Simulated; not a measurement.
# TaN (Fm-3m) under biaxial strain in the (111) plane, part 2 of 2

Aim: how do the optical modes of TaN (Fm-3m) shift and split under this strain?

DFT PBEsol, scalar-relativistic, plane waves, PAW; PAW set soft_1.

So far. Step 3 (Tight relaxation): The forces vanish by symmetry and the pressure is -0.003 GPa, within the tolerances set. The cell now holds 10.47 Å³/atom.

## 4. Modes at rest

Phonons follow from the second derivative of the energy, found here by linear response.

The modes at rest are the reference of the series.

Contents of input.yaml:

```yaml
crystal:
  lattice:
    - [0.0, 2.1873937245, 2.1873937245]
    - [2.1873937245, 0.0, 2.1873937245]
    - [2.1873937245, 2.1873937245, 0.0]
  atoms:
    - { symbol: "N", position: [0.0, 0.0, 0.0] }
    - { symbol: Ta, position: [0.5, 0.5, 0.5] }
kpoints:
  mp_grid: { grid: [16, 16, 16] }
hamiltonian:
  xc: pbesol
  pseudopotentials: { kind: paw, paw: { folder: soft_1 }, xc_functional: pbe }
scf:
  occupations: { method: methfessel_paxton, width: 0.2 }
output:
  eigenvalues: true
phonons:
  method: dfpt
```

Started as:

```
$ dft run input.yaml --threads 4 --pin off --max-ram 10240MiB --backend cpu --events-out ev --progress --plain --runs-dir out
```

Numbers of over 12 decimals in the logs are rounded to 6 here.

The program printed:

```text
[...]
Crystal: 2 atoms, lattice volume = 20.932 Å³
Basis set: ecut = 420 eV, 411 PW (Γ), exchange–correlation on 48×48×48 points (8 copies of the dense FFT grid, shifted against one another)
Bands: 13, of which v1, the nominal top of the filled ones, is band 9 counted from 1 (8 counted from 0)
Symmetry: 48 space group operations
k-points: 349 of 4096 (irreducible under 8 space group operations, time reversal used)
[...]
SCF iter   1: F=—  HF=-10188.068903 eV  |F-HF|=—  |Δ(HF+E_count)|=         —  Δρ=4.82e-2  dr2=4.77e-1  ethr=3.10e-3  ⟨swp⟩=5.1  Hψ=48320  notcnv=0
[...]
SCF iter   8: F=-10187.980118 eV  HF=-10187.980118 eV  |F-HF|=5.46e-12  |Δ(HF+E_count)|=  5.46e-11  S|Δr|=    0.00e0  Δρ=7.19e-8  dr2=4.76e-13  ethr=1.00e-12  ⟨swp⟩=9.4  Hψ=26677  notcnv=0
SCF 1 converged in 8 iterations: F = -10187.980118 eV  dr2 = 4.76e-13
[...]
DFPT response loops at Γ: preconditioner auto → Kerker (q_TF=auto, 2.661 Å⁻¹) (partly filled bands, converged f_vac=0.000); β = 1.00, the filter's whole step (`scf.mixing.beta` (0.50) is not read by the response loops under this deck's `scf.mixing.preconditioner`; to damp them name `kerker` or `kerker_dos`, under which they read `scf.mixing.beta`, and type it under 1.00, their step now; both keys bind the ground state too); Broyden in place of MSR1
SCF converged after 8 iterations
[...]
Free energy (F): -10187.980118 eV
[...]
Internal energy: -10187.977690 eV  (E = F + TS)
E sigma→0 (E₀):  -10187.979511 eV
Entropy (-TS):   -0.002428 eV (-1.214 meV/atom)
Fermi energy:    21.773464 eV
[...]
--- Band table (eV; the first three rows and the last of 349) ---
  k-point 0: bands = [... 5 lower, 17.9269, 17.9269, 17.9269, 19.6247, 19.6247, 19.6247, 21.8336, 21.8336, ... 4 higher]
  k-point 1: bands = [... 5 lower, 17.4077, 17.5761, 17.5761, 19.7866, 19.7866, 19.8586, 22.2366, 22.2366, ... 4 higher]
  k-point 2: bands = [... 5 lower, 16.3582, 16.8533, 16.8533, 20.1624, 20.1624, 20.2032, 23.2144, 23.2144, ... 4 higher]
  k-point 348: bands = [... 5 lower, 14.2220, 14.9459, 14.9459, 21.5923, 21.5923, 25.4771, 26.0131, 26.4135, ... 4 higher]
--- Phonons (Γ-DFPT): 2 representative perturbations + reference, on 349 of 4096 k-points (Σ response iterations 6) ---
  k mesh reduced under 8 symmetry operations, with k and −k counted as one. Each operation leaves every solved perturbation unchanged. A smaller set is not used because it would not reduce the number of displacements times k-points to solve
  ASR residual: 3.982e-5 → 0.000e0 eV/Å²; symmetrization residual: 5.531e-7 eV/Å²
  ASR residual per site (eV/Å²): 1.54e-5 3.98e-5
  Γ frequencies (cm⁻¹): 0.00 0.00 0.00 407.61 407.61 407.61
  non-analytic LO–TO correction: not included (Born effective charges unavailable; polar crystals: no LO–TO splitting at Γ)
```

Elapsed: 6.2 s, on 4 threads of Intel Xeon Platinum 8488C (Sapphire Rapids), shared host; peak memory 0.74 GiB.

Reading the cycles: dr2 is the Hartree energy of the density residual (eV), the measure of convergence; HF is the Harris–Foulkes estimate of the energy, which meets the free energy F at convergence.

This step gave:

| Quantity | Value |
| --- | --- |
| sum-rule residual before enforcement | 3.98e-5 eV/Å² |
| point group | m-3m |
| highest optical mode at the zone centre (no LO-TO term) | 407.6 cm⁻¹ |
| lowest optical zone-centre mode | 407.6 cm⁻¹ |

Patterns of degenerate modes are one choice out of their space. The modes at Γ (shares of kinetic energy by element, %):

| mode | frequency (cm⁻¹) | symmetry | N % | Ta % |
| --- | --- | --- | --- | --- |
| 1 | 0.0 | acoustic | 7 | 93 |
| 2 | 0.0 | acoustic | 7 | 93 |
| 3 | 0.0 | acoustic | 7 | 93 |
| 4 | 407.6 | T1u | 93 | 7 |
| 5 | 407.6 | T1u | 93 | 7 |
| 6 | 407.6 | T1u | 93 | 7 |

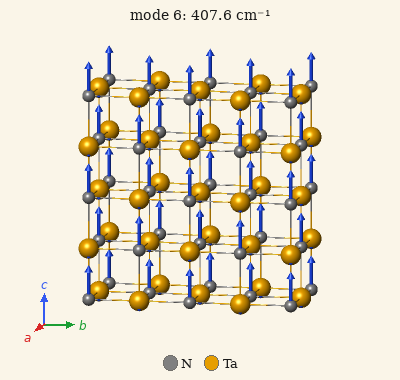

Displacement patterns of mode 6 at Γ; arrows are exaggerated. 1×2×2 conventional cells are drawn. Some periodic images of atoms are drawn too.

Before it was imposed, the acoustic sum rule was missed by 4.0e-5 eV/Å². Small misses are needed for a sound result but don't prove that mesh and cutoff are converged. The lowest optical mode is real, 408 cm⁻¹.

## 5. Relaxation of a member: biaxial strain of +4 % in the (111) plane

The cell takes a biaxial strain of +4 % in the (111) plane. The strained lengths are held, while the rest of the cell and the atoms relax.

input.yaml, the sections that differ from step 4:

```yaml
crystal:
  lattice:
    - [-0.1149782021, 2.1599112713, 2.1599112713]
    - [2.1599112713, -0.1149782021, 2.1599112713]
    - [2.1599112713, 2.1599112713, -0.1149782021]
  atoms:
    - { symbol: "N", position: [0.0, 0.0, 0.0] }
    - { symbol: Ta, position: [0.5, 0.5, 0.5] }
  conventional_axes: [[-1, 1, 0], [0, -1, 1], [1, 1, 1]]
output:
  forces: true
  stress: true
  eigenvalues: true
relax:
  adjacent_minimum: "off"
  f_tol: 0.001
  max_steps: 60
  cell: { stress_tol: 0.01, fix: [a, b, gamma] }
# kpoints, hamiltonian, scf: as in step 4
# phonons: removed
```

The program printed:

```text
[...]
Crystal: 2 atoms, lattice volume = 21.761 Å³
Basis set: ecut = 420 eV, 429 PW (Γ), exchange–correlation on 48×48×48 points (8 copies of the dense FFT grid, shifted against one another)
Bands: 13, of which v1, the nominal top of the filled ones, is band 9 counted from 1 (8 counted from 0)
Symmetry: 12 space group operations
[...]
k-points: 417 of 4096
[...]
k-point 416: bands = [... 5 lower, 10.9489, 13.1441, 13.1441, 23.4154, 23.5609, 23.5609, 24.6013, 28.9481, ... 4 higher]
--- Relaxed structure (5 steps of the walk, 5 accepted, 2 SCFs on fresh bases) ---
[...]
cell:  # Å, volume = 21.5337 Å³
    - [-0.129592, 2.145297, 2.145297]
    - [2.145297, -0.129592, 2.145297]
    - [2.145297, 2.145297, -0.129592]
  atoms:
    - { symbol: N, position: [0, 0, 0] }
    - { symbol: Ta, position: [0.5, 0.5, 0.500000] }
[key lines of the parts left out:]
SCF converged after 4 iterations
Free energy (F): -10187.914822 eV
Fermi energy:    21.037264 eV
P = ⅓ Tr σ = -9.2342 GPa (-92.342 kbar)
```

The job ended after 10 s (4 threads; peak memory 0.61 GiB; 37 s of CPU time).

Step by step:

| step | energy less that of the first step (eV) | largest force component (eV/Å) | pressure (GPa) | volume (Å³) |
| --- | --- | --- | --- | --- |
| 1 | 0.0000 | 0.0000 | -12.51 | 21.76 |
| 2 | -0.0024 | 0.0000 | -6.85 | 21.38 |
| 3 | -0.0039 | 0.0000 | -9.30 | 21.54 |
| 4 | -0.0039 | 0.0000 | -9.24 | 21.54 |
| 5* | -0.0035 | 0.0000 | -9.27 | 21.54 |
| 6 | -0.0035 | 0.0000 | -9.23 | 21.53 |
| 7* | -0.0035 | 0.0000 | -9.23 | 21.53 |

Relaxation steps marked * repeat the geometry before them on a plane-wave basis chosen anew for their cell, so energy and pressure can jump there.

The run keeps the 12 symmetry operations that it works with, so distortions that break them were not tested.

| conventional cell, symmetrised | before | after | change |
| --- | --- | --- | --- |
| a (Å) | 3.217 | 3.217 | -0.0 % |
| b (Å) | 3.217 | 3.217 | -0.0 % |
| c (Å) | 7.283 | 7.207 | -1.0 % |
| volume (Å³/atom) | 10.88 | 10.77 | -1.0 % |

The relaxed structure:

```
N Ta
1.0
    -0.12959    2.14530    2.14530
     2.14530   -0.12959    2.14530
     2.14530    2.14530   -0.12959
N Ta
1 1
Direct
  0.00000 0.00000 0.00000
  0.50000 0.50000 0.50000
```

Numbers from this step:

```
pressure        : -9.234 GPa
volume per atom : 10.77 Å³
```

The forces vanish by symmetry.

The cell shrank by 1.0 % in volume.

## 6. Zone-centre modes of the member: biaxial strain of +4 % in the (111) plane

The zone-centre modes follow for biaxial strain of +4 % in the (111) plane.

input.yaml, the sections that differ from step 5:

```yaml
crystal:
  lattice:
    - [-0.1295923716, 2.1452971018, 2.1452971018]
    - [2.1452971018, -0.1295923716, 2.1452971018]
    - [2.1452971018, 2.1452971018, -0.1295923716]
  atoms:
    - { symbol: "N", position: [0.0, 0.0, 0.0] }
    - { symbol: Ta, position: [0.5, 0.5, 0.5] }
output:
  eigenvalues: true
phonons:
  method: dfpt
# kpoints, hamiltonian, scf: as in step 5
# relax: removed
```

The program printed:

```text
[...]
Crystal: 2 atoms, lattice volume = 21.534 Å³
Basis set: ecut = 420 eV, 417 PW (Γ), exchange–correlation on 48×48×48 points (8 copies of the dense FFT grid, shifted against one another)
Bands: 13, of which v1, the nominal top of the filled ones, is band 9 counted from 1 (8 counted from 0)
Symmetry: 12 space group operations
k-points: 1098 of 4096 (irreducible under 2 space group operations, time reversal used)
[...]
SCF iter   1: F=—  HF=-10187.991353 eV  |F-HF|=—  |Δ(HF+E_count)|=         —  Δρ=4.59e-2  dr2=4.23e-1  ethr=3.10e-3  ⟨swp⟩=5.0  Hψ=152327  notcnv=0
[...]
SCF iter   8: F=-10187.914822 eV  HF=-10187.914822 eV  |F-HF|=9.09e-12  |Δ(HF+E_count)|=  1.82e-12  S|Δr|=    0.00e0  Δρ=1.10e-7  dr2=1.81e-12  ethr=1.00e-12  ⟨swp⟩=9.1  Hψ=83614  notcnv=0
SCF 1 converged in 8 iterations: F = -10187.914822 eV  dr2 = 1.81e-12
[...]
SCF converged after 8 iterations
[...]
Free energy (F): -10187.914822 eV
[...]
Internal energy: -10187.915041 eV  (E = F + TS)
E sigma→0 (E₀):  -10187.914877 eV
Entropy (-TS):   0.000218 eV (0.109 meV/atom)
Fermi energy:    21.037263 eV
Step filling:    the computed levels leave a gap of 0.0000 eV = 0.0 smearing widths at the electron count; against every level under it full and every level over it empty, smearing changes F+E_penalty+E_count by +0.020 meV and its σ→0 estimate by -0.035 meV
[...]
--- Band table (eV; the first three rows and the last of 1098) ---
  k-point 0: bands = [... 5 lower, 17.2438, 17.2438, 17.7084, 18.5105, 18.5105, 19.8109, 21.2761, 21.2761, ... 4 higher]
  k-point 1: bands = [... 5 lower, 16.7104, 16.8730, 17.3752, 18.7161, 18.8378, 19.9669, 21.6332, 21.6386, ... 4 higher]
  k-point 2: bands = [... 5 lower, 15.6755, 16.1534, 16.7440, 19.1040, 19.3118, 20.2955, 22.5089, 22.5293, ... 4 higher]
  k-point 1097: bands = [... 5 lower, 10.9489, 13.1441, 13.1441, 23.4154, 23.5609, 23.5609, 24.6013, 28.9481, ... 4 higher]
[...]
ASR residual: 7.057e-5 → 0.000e0 eV/Å²; symmetrization residual: 5.399e-7 eV/Å²
  ASR residual per site (eV/Å²): 2.98e-5 7.06e-5
  Γ frequencies (cm⁻¹): 0.00 0.00 0.00 372.32 392.39 392.39
[...]
```

Wall time 17 s (4 threads); peak memory 1.4 GiB; 62 s of CPU time.

This step gave:

```
sum-rule residual before enforcement                    : 7.06e-5 eV/Å²
point group                                             : -3m
highest optical mode at the zone centre (no LO-TO term) : 392.4 cm⁻¹
lowest optical zone-centre mode                         : 372.3 cm⁻¹
```

Patterns of degenerate modes are one choice out of their space. The modes at Γ (shares of kinetic energy by element, %):

| mode | frequency (cm⁻¹) | symmetry | N % | Ta % |
| --- | --- | --- | --- | --- |
| 1 | 0.0 | acoustic | 7 | 93 |
| 2 | 0.0 | acoustic | 7 | 93 |
| 3 | 0.0 | acoustic | 7 | 93 |
| 4 | 372.3 | A2u | 93 | 7 |
| 5 | 392.4 | Eu | 93 | 7 |
| 6 | 392.4 | Eu | 93 | 7 |

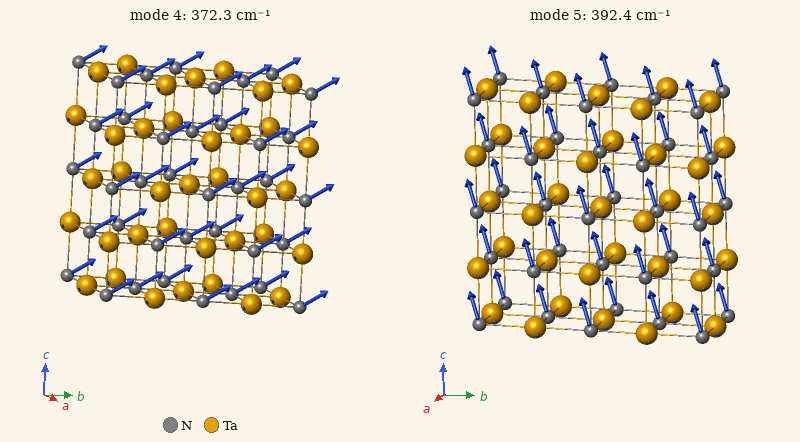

Displacement patterns of modes 4 and 5 at Γ; arrows are exaggerated. 1×2×2 conventional cells are drawn. Some periodic images of atoms are drawn too.

The lowest optical mode is real, 372 cm⁻¹, and the highest lies at 392.4 cm⁻¹.

For the highest optical mode at the zone centre (no LO-TO term), step 4 gave 408 cm⁻¹; this run, with strain 4 %, gives 392 cm⁻¹ (-4 %).

## 7. A member of the series: biaxial strain of -4 % in the (111) plane

The cell takes a biaxial strain of -4 % in the (111) plane. The strained lengths are held, while the rest of the cell and the atoms relax.

input.yaml, the sections that differ from step 6:

```yaml
crystal:
  lattice:
    - [0.1254437065, 2.2253416821, 2.2253416821]
    - [2.2253416821, 0.1254437065, 2.2253416821]
    - [2.2253416821, 2.2253416821, 0.1254437065]
  atoms:
    - { symbol: "N", position: [0.0, 0.0, 0.0] }
    - { symbol: Ta, position: [0.5, 0.5, 0.5] }
  conventional_axes: [[-1, 1, 0], [0, -1, 1], [1, 1, 1]]
output:
  forces: true
  stress: true
  eigenvalues: true
relax:
  adjacent_minimum: "off"
  f_tol: 0.001
  max_steps: 60
  cell: { stress_tol: 0.01, fix: [a, b, gamma] }
# kpoints, hamiltonian, scf: as in step 6
# phonons: removed
```

The program printed:

```text
[...]
Crystal: 2 atoms, lattice volume = 20.179 Å³
Basis set: ecut = 420 eV, 393 PW (Γ), exchange–correlation on 48×48×48 points (8 copies of the dense FFT grid, shifted against one another)
Bands: 13, of which v1, the nominal top of the filled ones, is band 9 counted from 1 (8 counted from 0)
Symmetry: 12 space group operations
[...]
k-points: 417 of 4096
[...]
k-point 416: bands = [... 5 lower, 11.5440, 15.1676, 15.1676, 23.7742, 23.8074, 23.8074, 26.6587, 29.5883, ... 4 higher]
--- Relaxed structure (5 steps of the walk, 5 accepted, 2 SCFs on fresh bases) ---
[...]
cell:  # Å, volume = 20.4750 Å³
    - [0.147837, 2.247735, 2.247735]
    - [2.247735, 0.147837, 2.247735]
    - [2.247735, 2.247735, 0.147837]
  atoms:
    - { symbol: N, position: [0, 0, 0] }
    - { symbol: Ta, position: [0.5, 0.5, 0.500000] }
[key lines of the parts left out:]
SCF converged after 4 iterations
Free energy (F): -10187.917164 eV
Fermi energy:    22.174026 eV
P = ⅓ Tr σ = 8.7209 GPa (87.209 kbar)
```

Wall time 9.9 s (4 threads); peak memory 0.6 GiB; 36 s of CPU time.

The steps of the relaxation:

| step | energy less that of the first step (eV) | largest force component (eV/Å) | pressure (GPa) | volume (Å³) |
| --- | --- | --- | --- | --- |
| 1 | 0.0000 | 0.0000 | 14.48 | 20.18 |
| 2 | -0.0057 | 0.0000 | 8.41 | 20.49 |
| 3 | -0.0058 | 0.0000 | 8.73 | 20.47 |
| 4 | -0.0058 | 0.0000 | 8.75 | 20.47 |
| 5* | -0.0064 | 0.0000 | 8.80 | 20.47 |
| 6 | -0.0064 | 0.0000 | 8.72 | 20.47 |
| 7* | -0.0064 | 0.0000 | 8.72 | 20.47 |

Relaxation steps marked * repeat the geometry before them on a plane-wave basis chosen anew for their cell, so energy and pressure can jump there.

Forces are held to the 12 operations that the run works with; a distortion that breaks them can't arise in this run.

| conventional cell, symmetrised | before | after | change |
| --- | --- | --- | --- |
| a (Å) | 2.970 | 2.970 | -0.0 % |
| b (Å) | 2.970 | 2.970 | -0.0 % |
| c (Å) | 7.926 | 8.042 | +1.5 % |
| volume (Å³/atom) | 10.09 | 10.24 | +1.5 % |

Final coordinates:

```cif
data_structure
_symmetry_space_group_name_H-M 'P 1'
_symmetry_Int_Tables_number 1
_cell_length_a 3.1822
_cell_length_b 3.1822
_cell_length_c 3.1822
_cell_angle_alpha 55.629
_cell_angle_beta 55.629
_cell_angle_gamma 55.629
_cell_volume 20.47
loop_
_atom_site_label
_atom_site_type_symbol
_atom_site_fract_x
_atom_site_fract_y
_atom_site_fract_z
_atom_site_occupancy
N1 N 0.00000 0.00000 0.00000 1
Ta2 Ta 0.50000 0.50000 0.50000 1
```

Numbers from this step:

```
pressure        : 8.721 GPa
volume per atom : 10.24 Å³
```

The forces vanish by symmetry.

## 8. Modes of this member: biaxial strain of -4 % in the (111) plane

The zone-centre modes follow for biaxial strain of -4 % in the (111) plane.

input.yaml, the sections that differ from step 7:

```yaml
crystal:
  lattice:
    - [0.1478374119, 2.2477353875, 2.2477353875]
    - [2.2477353875, 0.1478374119, 2.2477353875]
    - [2.2477353875, 2.2477353875, 0.1478374119]
  atoms:
    - { symbol: "N", position: [0.0, 0.0, 0.0] }
    - { symbol: Ta, position: [0.5, 0.5, 0.5] }
output:
  eigenvalues: true
phonons:
  method: dfpt
# kpoints, hamiltonian, scf: as in step 7
# relax: removed
```

The program printed:

```text
[...]
Crystal: 2 atoms, lattice volume = 20.475 Å³
Basis set: ecut = 420 eV, 399 PW (Γ), exchange–correlation on 48×48×48 points (8 copies of the dense FFT grid, shifted against one another)
Bands: 13, of which v1, the nominal top of the filled ones, is band 9 counted from 1 (8 counted from 0)
Symmetry: 12 space group operations
k-points: 1098 of 4096 (irreducible under 2 space group operations, time reversal used)
[...]
k-point 2: bands = [... 5 lower, 16.8319, 17.0951, 17.6388, 19.6019, 20.8681, 21.0388, 23.9609, 23.9751, ... 4 higher]
  k-point 1097: bands = [... 5 lower, 11.5440, 15.1676, 15.1676, 23.7742, 23.8074, 23.8074, 26.6587, 29.5883, ... 4 higher]
[...]
ASR residual: 8.337e-5 → 0.000e0 eV/Å²; symmetrization residual: 8.409e-7 eV/Å²
  ASR residual per site (eV/Å²): 5.63e-5 8.34e-5
  Γ frequencies (cm⁻¹): 0.00 0.00 0.00 427.98 427.98 488.18
[...]
[key lines of the parts left out:]
SCF converged after 8 iterations
Free energy (F): -10187.917164 eV
Fermi energy:    22.174026 eV
```

It took 17 s on 4 threads; peak memory 1.3 GiB.

This step gave:

```yaml
sum_rule_residual_before_enforcement: 8.34e-5 eV/Å²
highest_optical_mode_at_the_zone_centre_no_lo_to_term: 488.2 cm⁻¹
lowest_optical_zone_centre_mode: 428.0 cm⁻¹
```

Patterns of degenerate modes are one choice out of their space. Modes at Γ, with each element's share of the kinetic energy:

| mode | frequency (cm⁻¹) | symmetry | N % | Ta % |
| --- | --- | --- | --- | --- |
| 1 | 0.0 | acoustic | 7 | 93 |
| 2 | 0.0 | acoustic | 7 | 93 |
| 3 | 0.0 | acoustic | 7 | 93 |
| 4 | 428.0 | Eu | 93 | 7 |
| 5 | 428.0 | Eu | 93 | 7 |
| 6 | 488.2 | A2u | 93 | 7 |

The lowest optical mode is real, 428 cm⁻¹, and the highest lies at 488.2 cm⁻¹.

For the highest optical mode at the zone centre (no LO-TO term), step 4 gave 408 cm⁻¹; this run, with strain -4 %, gives 488 cm⁻¹ (+20 %).

## 9. All members side by side

The members are set side by side, also those not shown above.

Stress is positive in compression; energies are extrapolated to zero smearing, and E0 is that at rest; the edges not held and the atoms are relaxed in each cell; all runs use 16×16×16 k points and Methfessel-Paxton smearing of 0.2 eV. State of the crystal along the series:

| strain (%) | in-plane stress (GPa) | free strain along [111] (%) | E - E0 (meV/atom) |
| --- | --- | --- | --- |
| -4 | 13.08 | 6.138 | 31.17 |
| -3 | 9.163 | 4.602 | 16.44 |
| -2 | 5.771 | 3.05 | 6.63 |
| -1 | 2.469 | 1.566 | 1.321 |
| 0 | -0.002937 | 0 | 0 |
| 1 | -2.654 | -1.478 | 1.46 |
| 2 | -6.007 | -2.757 | 6.958 |
| 3 | -9.796 | -3.885 | 17.05 |
| 4 | -13.85 | -4.887 | 32.32 |

Optical modes are counted from below at rest and tracked from member to member by their patterns, and modes that stay within 0.3 cm⁻¹ of each other stand once; labels, where given, are those at rest; the edges not held and the atoms are relaxed in each cell; all runs use 16×16×16 k points and Methfessel-Paxton smearing of 0.2 eV. Optical modes along the series:

| strain (%) | optical mode 1 T1u, singlet (cm⁻¹) | optical mode 2 T1u, doublet (cm⁻¹) |
| --- | --- | --- |
| -4 | 488.2 | 428 |
| -3 | 469.9 | 424.8 |
| -2 | 449.8 | 418.6 |
| -1 | 428.3 | 409.9 |
| 0 | 407.6 | 407.6 |
| 1 | 394 | 407.7 |
| 2 | 386.9 | 405.6 |
| 3 | 380.1 | 401.1 |
| 4 | 372.3 | 392.4 |

Value and slope at zero strain of a cubic (a lower polynomial where under five rows exist) through the rows within 2 % of rest. Slopes at rest:

| mode | frequency (cm⁻¹) | shift per percent of strain (cm⁻¹) | shift per GPa of compressive stress (cm⁻¹) |
| --- | --- | --- | --- |
| optical mode 1 T1u, singlet | 408.2 | -17.59 | 7.23 |
| optical mode 2 T1u, doublet | 407.7 | -0.35 | 0.14 |

## 10. Results

* members: 9
* highest optical mode at the zone centre (no LO-TO term), at rest: 407.6 cm⁻¹
* biaxial modulus in the (111) plane: 243 GPa
* optical mode 1 T1u, singlet, shift per percent: -17.59 cm⁻¹
* optical mode 2 T1u, doublet, shift per percent: -0.35 cm⁻¹

In words: The stress changes by 2.43 GPa for each percent, a biaxial modulus of 243 GPa in the (111) plane. For each percent the free edge responds with -1.55 %. The strain lowers the symmetry: the level at 407.6 cm⁻¹ splits, into 488.2 and 428.0 cm⁻¹ at -4 %. Within 2 % of rest optical mode 1 T1u, singlet and optical mode 2 T1u, doublet bend away from a straight line, so a single slope holds only near rest. These are harmonic frequencies at zero temperature: anharmonic shifts, linewidths and thermal expansion are left out. Spin-orbit coupling is left out, which can matter for the heavy elements here. With no gap, or one that is small against the smearing, the frequencies hang on the k mesh and the smearing, most of all near Kohn anomalies. The PAW files were made for PBE; the program adapts parts of them to the functional of the run, but their partial waves stay those of PBE, an approximation that was not tested in this session. Only the zone centre was solved, so an instability at another wavevector cannot show here.

[Logs are printed without paths, hosts, clocks, repeated set-up lines and the standing remarks that a program may print on its own settings, such as how far it seeks lower states.]

[Hosts, paths, dates, database ids (printed as entryN), source tags and the programs' standing remarks are cut or masked in the printed files.]
